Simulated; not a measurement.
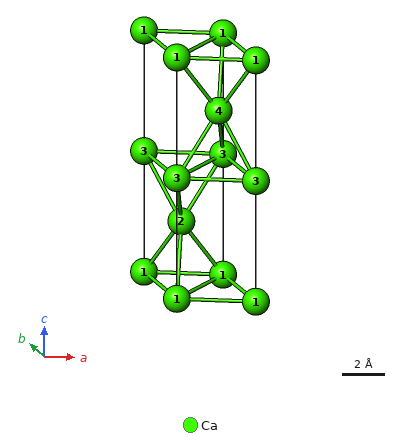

Figure 1. The input geometry (ball-and-stick view of the cell of the calculation, seen at an oblique angle; atoms are numbered from 1 in the order of the input). Near neighbours in the crystal (not all of them lie inside the picture): Ca has 12 Ca at 3.86 Å.

## Single-point calculation, with input and output: Ca

The run: single-point calculation of Ca (P6₃/mmc, 4 atoms in the cell). Method and program: DFT, revPBE, plane waves, PAW, no spin polarisation.

The structure derives from a Materials Project entry. Figures and captions count atoms from 1; the log counts them from 0 in places.

Input
```yaml
crystal:
  lattice:
    - [3.8560438583, 0.0, 0.0]
    - [-1.9280219291, 3.3394319394, 0.0]
    - [0.0, 0.0, 12.6372421459]
  atoms:
    - { symbol: Ca, position: [0.0, 0.0, 0.0] }
    - { symbol: Ca, position: [0.3333333333, 0.6666666667, 0.25] }
    - { symbol: Ca, position: [0.0, 0.0, 0.5] }
    - { symbol: Ca, position: [0.6666666667, 0.3333333333, 0.75] }
kpoints:
  mp_grid: { grid: [12, 12, 4] }
hamiltonian:
  xc: revpbe
scf:
  occupations: { method: gaussian, width: 0.1 }
output:
  forces: true
  eigenvalues: true
  stress: true
```

Run on 1 thread of Arm Neoverse V1, 24 GiB of memory available, shared host.

Command:
```bash
dft run input.yaml --threads 1 --pin off --max-ram 2560MiB --backend cpu --events-out ev --progress --plain --runs-dir out
```

The program's output
```
Engine: dft, aarch64-unknown-linux-gnu
Pseudopotentials: kind: paw
Pseudopotential: Ca, paw, valence charge 10, recommended cutoff 420 eV (normal), Ca.paw
Functional definition: revPBE
  parameter kappa = 1.245
  parameter beta = 0.06672455060314922
  exchange = pbe_x(kappa = kappa, mu = beta*pi^2/3)
  correlation = pbe_c(beta = beta)
Crystal: 4 atoms, lattice volume = 162.730 Å³
Basis set: ecut = 420 eV, 3211 PW (Γ), exchange–correlation on 54×54×180 points (8 copies of the dense FFT grid, shifted against one another)
Bands: 24, of which v1, the nominal top of the filled ones, is band 20 counted from 1 (19 counted from 0)
Symmetry: 24 space group operations
Space group: P63/mmc (ITA 194), of the structure as read, at distance tolerance 5.5e-5 Å
k-points: 57 of 576
Non-local potential: Ca, projectors of the file, l = 0: 3, l = 1: 2, l = 2: 2
PAW form: soft (Blöchl's): semilocal exchange-correlation on the pseudo side does not see the compensation charge
PAW frozen core: Ca, regenerated for the run's functional, and the local potential with it (the file was generated under x = pbe(κ = 0.804, μ = 0.2195149727645171), c = pbe(β = 0.06672455060314922))
PAW one-centre angular grid: Ca, 110 points (default); XC on 64 Gauss nodes
Initial density: superposition of atomic densities (neutral atoms: chi_scale 0, normalization atom), corrected by the library's trained network
Initial wavefunctions: pseudopotential atomic-orbital guess
Functional: x = revpbe(κ = 1.245, μ = 0.2195149727645171), c = pbe(β = 0.06672455060314922)
SCF iter   1: F=—  HF=-7279.857534 eV  |F-HF|=—  |Δ(HF+E_count)|=         —  Δρ=1.85e-3  dr2=8.42e-3  ethr=1.77e-3  ⟨swp⟩=6.4  Hψ=6165  notcnv=0
preconditioner: auto → Kerker (q_TF=auto, 2.159 Å⁻¹)  [metal: Δε(μ)=0.013 eV  Ē_g=2.052 eV  σ=0.100 eV  W_gap=0.07  n_scr=38 (ndim 8)  ℏωp=8.2 eV  f_vac=0.000  D(μ)=5.12/eV (n_scr^D=38)]
SCF iter   2: F=—  HF=-7279.860452 eV  |F-HF|=—  |Δ(HF+E_count)|=   2.92e-3  Δρ=1.20e-3  dr2=3.90e-3  ethr=2.11e-5  ⟨swp⟩=1.8  Hψ=1940  notcnv=0
SCF iter   3: F=—  HF=-7279.861034 eV  |F-HF|=—  |Δ(HF+E_count)|=   5.82e-4  Δρ=2.52e-4  dr2=2.16e-4  ethr=9.74e-6  ⟨swp⟩=2.0  Hψ=1519  notcnv=0
SCF iter   4: F=—  HF=-7279.860994 eV  |F-HF|=—  |Δ(HF+E_count)|=   3.94e-5  Δρ=1.31e-4  dr2=4.26e-5  ethr=5.41e-7  ⟨swp⟩=1.5  Hψ=1430  notcnv=0
SCF iter   5: F=—  HF=-7279.860984 eV  |F-HF|=—  |Δ(HF+E_count)|=   1.05e-5  Δρ=1.53e-5  dr2=5.88e-7  ethr=1.06e-7  ⟨swp⟩=2.0  Hψ=1626  notcnv=0
SCF iter   6: F=-7279.860984 eV  HF=-7279.860984 eV  |F-HF|=1.30e-8  |Δ(HF+E_count)|=   1.67e-7  Δρ=4.73e-6  dr2=7.25e-8  ethr=2.50e-10  ⟨swp⟩=7.6  Hψ=6944  notcnv=0
SCF 1 converged in 6 iterations: F = -7279.860984 eV  dr2 = 7.25e-8
  greatest PAW one-centre occupation: 0.996 electrons in one spin orbital (limit 2), on the Ca atom at site 2 (counted from 0), in its partial waves of l = 0
SCF converged after 6 iterations
Free energy (F): -7279.860984 eV
Harris-Foulkes:  -7279.860984 eV  (|F-HF|=1.30e-8)
Internal energy: -7279.835147 eV  (E = F + TS)
E sigma→0 (E₀):  -7279.848066 eV
Entropy (-TS):   -0.025837 eV (-6.459 meV/atom)
Fermi energy:    5.329464 eV
--- Per-component energies (eV) ---
  E_band       = -686.322351
  E_kinetic    = 1104.508280
  E_local      = -3347.929307  (includes V_loc(G=0)·N_el)
  E_nonlocal   = 251.639797
  E_hartree    = 1120.385317
  E_xc         = -546.188784
  E_vxc        = -679.069909  (∫ρ·V_xc dr)
  E_paw        = -3443.615298  (= ΣΔE_a)
  E_vpaw       = -256.248319  (= ΣTr[D̂ρ^β])
  E_aug_tail   = -0.000025  (compensation charges beyond the density's cutoff)
  E_ewald      = -2418.485496
  E_core_change = -0.149631  (= ΣΔE_core)
  E_smearing   = -0.025837  (= −TS)
  E_closure    = -0.000000  (closes the sum)
  Σ components = -7279.860984   (vs F -7279.860984, Δ=0.00e0)
--- Forces (eV/Å), atoms counted from 1 ---
  atom   1  Ca     0.00000000    -0.00000000    -0.00000000
  atom   2  Ca    -0.00000000    -0.00000000    -0.00000000
  atom   3  Ca     0.00000000    -0.00000000     0.00000000
  atom   4  Ca     0.00000000     0.00000000     0.00000000
  max |Σ_I F_I| component: 9.25e-18 eV/Å
--- Stress (GPa, compression-positive) ---
        1.418923      -0.000000      -0.000000
       -0.000000       1.418923       0.000000
       -0.000000       0.000000       1.539391
  P = ⅓ Tr σ = 1.4591 GPa (14.591 kbar)
--- Band table (eV; the first three rows and the last of 57) ---
  k-point 0: bands = ["-36.7400", "-36.7340", "-36.7299", "-36.7239", "-17.7570", "-17.6830", "-17.6785", "-17.6308", "-17.6308", "-17.6221", "-17.6221", "-17.6182", "-17.6182", "-17.6095", "-17.6095", "-17.6030", "1.2071", "2.2469", "2.2471", "4.2990", "5.1159", "6.7413", "6.7578", "7.6096"]
  k-point 1: bands = ["-36.7394", "-36.7356", "-36.7284", "-36.7245", "-17.7513", "-17.7102", "-17.6511", "-17.6300", "-17.6300", "-17.6246", "-17.6246", "-17.6157", "-17.6157", "-17.6103", "-17.6103", "-17.6090", "1.2755", "1.8067", "2.7774", "3.9502", "5.4207", "6.3395", "7.1154", "7.6192"]
  k-point 2: bands = ["-36.7378", "-36.7378", "-36.7261", "-36.7261", "-17.7349", "-17.7349", "-17.6278", "-17.6278", "-17.6278", "-17.6278", "-17.6259", "-17.6259", "-17.6125", "-17.6125", "-17.6125", "-17.6125", "1.4781", "1.4781", "3.3652", "3.3652", "5.8917", "5.8917", "7.4162", "7.4163"]
  k-point 56: bands = ["-36.7220", "-36.7220", "-36.7179", "-36.7179", "-17.7275", "-17.7275", "-17.7213", "-17.7213", "-17.7016", "-17.7016", "-17.6971", "-17.6971", "-17.6454", "-17.6454", "-17.6439", "-17.6439", "5.2091", "5.2091", "5.2601", "5.2601", "5.2782", "5.2782", "5.8801", "5.8801"]
```

Key numbers

| quantity | value |
| --- | --- |
| outcome | converged |
| space group (tolerance 0.01 Å) | P6₃/mmc (194) |
| electrons treated | 40 |
| free energy | −7279.8610 eV |
| Fermi energy | 5.329 eV |
| gap on the k-point mesh | none (metallic) |
| pressure | 1.46 GPa |
| largest force (length of the vector) | under 0.001 eV/Å |
| wall time | 9.5 s |
| peak memory | 0.44 GiB |

Remarks

Settings chosen away from the usual ones: hamiltonian.xc set to revpbe (from r2scan); basis.ecutwfc removed.
